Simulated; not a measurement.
## λ, α²F and ρ(T) of SmMn2Ge2 (I4/mmm)

Aim: how strongly do electrons couple to phonons in SmMn2Ge2 (I4/mmm), and what resistivity does that give?

Program: an electronic-structure code. Level of theory: DFT PBEsol, scalar-relativistic, plane waves, PAW, the trivalent lanthanide norm-conserving with 4f in the core; PAW set nc+soft_1. Results are calculated unless marked as measured.

The experiments to compare with:

“Magnetic, magneto-thermal and magneto-transport properties in SmMn2Si2-xGex compounds” (2007, arxiv:0705.2237) reports for SmMn2Ge2, by relaxation calorimetry (polycrystalline): Sommerfeld coefficient γ (electronic heat capacity coefficient, C/T fit 2-15 K) 24.2 mJ/(mol K²).

This is a report of a sequence of runs, with most program output left out.

### 1. The starting structure

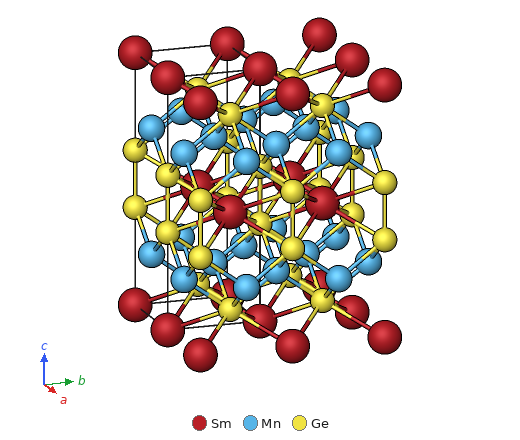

The cell as given, slightly off an axis (samarium red, manganese blue, germanium yellow). 2×2×1 cells are drawn. This picture shows the conventional cell, with its axes. Some periodic images of atoms are drawn too.

### 2. Rough relaxation

Large forces or a large pressure at the start call for a first relaxation with loose thresholds.

File input.yaml:

```yaml
crystal:
  lattice:
    - [-2.0669526445, 2.0669526445, 5.5406980549]
    - [2.0669526445, -2.0669526445, 5.5406980549]
    - [2.0669526445, 2.0669526445, -5.5406980549]
  atoms:
    - { symbol: Sm, position: [0.0, 0.0, 0.0] }
    - { symbol: Mn, position: [0.75, 0.25, 0.5], spin: 2.83 }
    - { symbol: Mn, position: [0.25, 0.75, 0.5], spin: 2.83 }
    - { symbol: Ge, position: [0.61352123, 0.61352123, 0.0] }
    - { symbol: Ge, position: [0.38647877, 0.38647877, 0.0] }
kpoints:
  mp_grid: { grid: [6, 6, 6] }
hamiltonian:
  xc: pbesol
  pseudopotentials:
    kind: paw
    paw:
      Sm: "pseudopotentials/pbe/nc/lanthanide_3plus/Sm.nc.paw"
      folder: soft_1
    xc_functional: pbe
scf:
  occupations: { method: gaussian, width: 0.1 }
output:
  forces: true
  stress: true
  eigenvalues: true
  populations: true
magnetization:
  spin_polarized: true
relax:
  adjacent_minimum: "off"
  f_tol: 0.05
  max_steps: 80
  cell: { stress_tol: 0.5 }
```

Run with:

```console
$ dft run input.yaml --threads 8 --pin off --max-ram 20480MiB --backend cpu --events-out ev --progress --plain --runs-dir out
```

It took 34 s on 8 threads of Arm Neoverse V2, shared host; peak memory 1 GiB.

Relaxation path:

```
step  energy less that of the first step (eV)  largest force component (eV/Å)  pressure (GPa)  volume (Å³)
   1                                   0.0000                          1.1431          -12.46        94.69
   2                                  -0.6542                          0.8901           -2.28        83.69
   3                                  -0.7200                          0.0913            1.56        81.19
   4                                  -0.7266                          0.0041           -0.15        82.32
  5*                                  -0.7262                          0.0037           -0.15        82.32
```

Relaxation steps marked * repeat the geometry before them on a plane-wave basis chosen anew for their cell, so energy and pressure can jump there.

The run keeps the 16 symmetry operations that it works with, so distortions that break them were not tested.

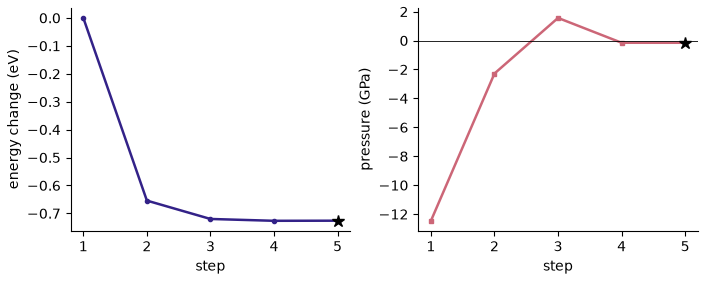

Energy and pressure along the relaxation. Stars mark steps on a basis chosen anew.

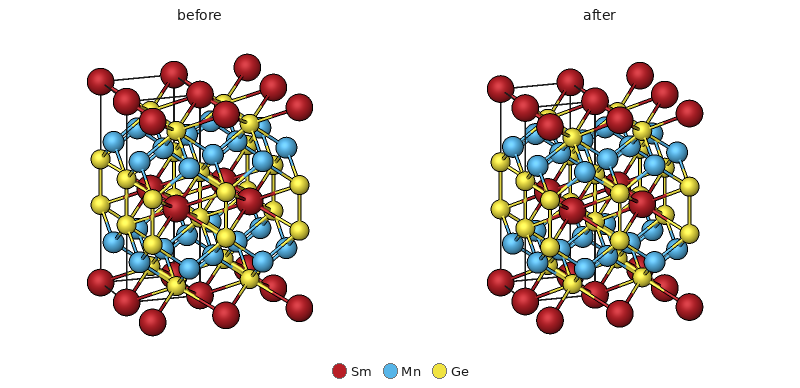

The structure before and after the relaxation, drawn at the same scale.

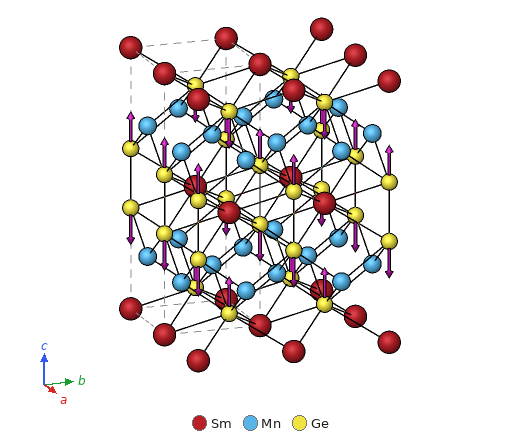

Displacements in the relaxation, exaggerated, measured against the changing cell; the longest in the cell stands for 0.09 Å. 2×2×1 conventional cells are drawn. Some periodic images of atoms are drawn too.

```
conventional cell, symmetrised  before   after   change
                         a (Å)   4.134   3.927   -5.0 %
                         b (Å)   4.134   3.927   -5.0 %
                         c (Å)  11.081  10.674   -3.7 %
              volume (Å³/atom)   18.94   16.46  -13.1 %
```

The atoms that moved most (Å, as changes of fractional coordinates times the final cell):

```
atom     dx     dy      dz  length
 Ge4  0.000  0.000   0.090   0.090
 Ge5  0.000  0.000  -0.090   0.090
```

Final coordinates:

```xyz
5
Lattice="-1.9637 1.9637 5.3369 1.9637 -1.9637 5.3369 1.9637 1.9637 -5.3369" Properties=species:S:1:pos:R:3 pbc="T T T"
Sm    0.0000    0.0000    0.0000
Mn    0.0000    1.9637    2.6685
Mn    1.9637    0.0000    2.6685
Ge    0.0000    0.0000    6.6383
Ge    0.0000    0.0000    4.0356
```

Numbers from this step:

| Quantity | Value |
| --- | --- |
| magnetization | 3.673 μB |
| absolute magnetization | 4.444 μB |
| site moments | -0.07343, 1.894, 1.894, -0.05992, -0.05992 μB |
| pressure | -0.1545 GPa |
| volume per atom | 16.46 Å³/atom |
| metallic on mesh | yes |
| gap on the k-mesh | 0 eV |

The largest force is now 0.0037 eV/Å and the largest stress component 0.17 GPa.

### 3. Relaxation

Lattice constant and positions set the bands and the force constants, so the cell is relaxed first.

input.yaml, the sections that differ from step 2:

```yaml
crystal:
  lattice:
    - [-1.9637330956, 1.9637330956, 5.3369267349]
    - [1.9637330956, -1.9637330956, 5.3369267349]
    - [1.9637330956, 1.9637330956, -5.3369267349]
  atoms:
    - { symbol: Sm, position: [0.0, 0.0, 0.0] }
    - { symbol: Mn, position: [0.75, 0.25, 0.5], spin: 2.08 }
    - { symbol: Mn, position: [0.25, 0.75, 0.5], spin: 2.08 }
    - { symbol: Ge, position: [0.6219213032, 0.6219213032, 0.0] }
    - { symbol: Ge, position: [0.3780786968, 0.3780786968, 0.0] }
kpoints:
  mp_grid: { grid: [10, 10, 10] }
relax:
  adjacent_minimum: "off"
  f_tol: 0.005
  max_steps: 80
  cell: { stress_tol: 0.05 }
# hamiltonian, scf, output, magnetization: as in step 2
```

Wall time 68 s (8 threads); peak memory 1.3 GiB; 8.9 min of CPU time.

Step by step:

```
step  energy less that of the first step (eV)  largest force component (eV/Å)  pressure (GPa)  volume (Å³)
   1                                   0.0000                          0.0358            0.02        82.32
   2                                  -0.0003                          0.0129            0.11        82.26
   3                                  -0.0004                          0.0010           -0.04        82.35
   4                                  -0.0004                          0.0004            0.00        82.32
   5                                  -0.0004                          0.0004            0.00        82.32
```

The log counts 1 steps on a newly chosen plane-wave basis, not all of them marked here; energy and pressure can jump at such steps.

```
conventional cell, symmetrised  before   after  change
                         a (Å)   3.927   3.922  -0.1 %
                         b (Å)   3.927   3.922  -0.1 %
                         c (Å)  10.674  10.702  +0.3 %
              volume (Å³/atom)   16.46   16.46  +0.0 %
```

The relaxed structure:

```cif
data_structure
_symmetry_space_group_name_H-M 'P 1'
_symmetry_Int_Tables_number 1
_cell_length_a 6.0272
_cell_length_b 6.0272
_cell_length_c 6.0272
_cell_angle_alpha 142.022
_cell_angle_beta 142.022
_cell_angle_gamma 54.795
_cell_volume 82.32
loop_
_atom_site_label
_atom_site_type_symbol
_atom_site_fract_x
_atom_site_fract_y
_atom_site_fract_z
_atom_site_occupancy
Sm1 Sm 0.00000 0.00000 0.00000 1
Mn2 Mn 0.75000 0.25000 0.50000 1
Mn3 Mn 0.25000 0.75000 0.50000 1
Ge4 Ge 0.62162 0.62162 0.00000 1
Ge5 Ge 0.37838 0.37838 0.00000 1
```

This step gave:

```yaml
magnetization: 3.765 μB
absolute_magnetization: 4.523 μB
site_moments: -0.07214, 1.932, 1.932, -0.05945, -0.05945 μB
pressure: -5.50e-4 GPa
```

The largest force is now 3.7e-4 eV/Å and the largest stress component 0.0012 GPa.

### 4. Tight relaxation

Residual forces and stress shift phonon frequencies, so the cell is relaxed again, with tight thresholds and the mesh and smearing of this input.

input.yaml, the sections that differ from step 3:

```yaml
crystal:
  lattice:
    - [-1.9611405946, 1.9611405946, 5.3511399315]
    - [1.9611405946, -1.9611405946, 5.3511399315]
    - [1.9611405946, 1.9611405946, -5.3511399315]
  atoms:
    - { symbol: Sm, position: [0.0, 0.0, 0.0] }
    - { symbol: Mn, position: [0.75, 0.25, 0.5], spin: 2.13 }
    - { symbol: Mn, position: [0.25, 0.75, 0.5], spin: 2.13 }
    - { symbol: Ge, position: [0.621616323, 0.621616323, 0.0] }
    - { symbol: Ge, position: [0.378383677, 0.378383677, 0.0] }
kpoints:
  mp_grid: { grid: [9, 9, 9] }
scf:
  occupations: { method: gaussian, width: 0.15 }
relax:
  adjacent_minimum: "off"
  f_tol: 0.001
  max_steps: 60
  cell: { stress_tol: 0.01 }
# hamiltonian, output, magnetization: as in step 3
```

The job ended after 43 s (8 threads; peak memory 1.1 GiB).

The steps of the relaxation:

```
step  energy less that of the first step (eV)  largest force component (eV/Å)  pressure (GPa)  volume (Å³)
   1                                   0.0000                          0.0154            0.10        82.32
   2                                  -0.0001                          0.0093            0.04        82.37
   3                                  -0.0001                          0.0009            0.00        82.39
   4                                  -0.0001                          0.0009            0.00        82.39
```

The log counts 1 steps on a newly chosen plane-wave basis, not all of them marked here; energy and pressure can jump at such steps.

```
conventional cell, symmetrised  before   after  change
                         a (Å)   3.922   3.921  -0.0 %
                         b (Å)   3.922   3.921  -0.0 %
                         c (Å)  10.702  10.719  +0.2 %
              volume (Å³/atom)   16.46   16.48  +0.1 %
```

The relaxed structure:

```xyz
5
Lattice="-1.9603 1.9603 5.3596 1.9603 -1.9603 5.3596 1.9603 1.9603 -5.3596" Properties=species:S:1:pos:R:3 pbc="T T T"
Sm    0.0000    0.0000    0.0000
Mn    0.0000    1.9603    2.6798
Mn    1.9603    0.0000    2.6798
Ge    0.0000    0.0000    6.6621
Ge    0.0000    0.0000    4.0572
```

Numbers from this step:

- magnetization: 3.817 μB
- absolute magnetization: 4.550 μB
- site moments: -0.06761, 1.949, 1.949, -0.05908, -0.05908 μB
- pressure: -0.001894 GPa
- volume per atom: 16.48 Å³/atom

The largest force is now 9.3e-4 eV/Å and the largest stress component 0.0020 GPa, small enough for phonons.

[end of part 1 of 2]

[Logs are printed without paths, hosts, clocks, repeated set-up lines and the standing remarks that a program may print on its own settings, such as how far it seeks lower states.]

[Hosts, paths, dates, database ids (printed as entryN), source tags and the programs' standing remarks are cut or masked in the printed files.]
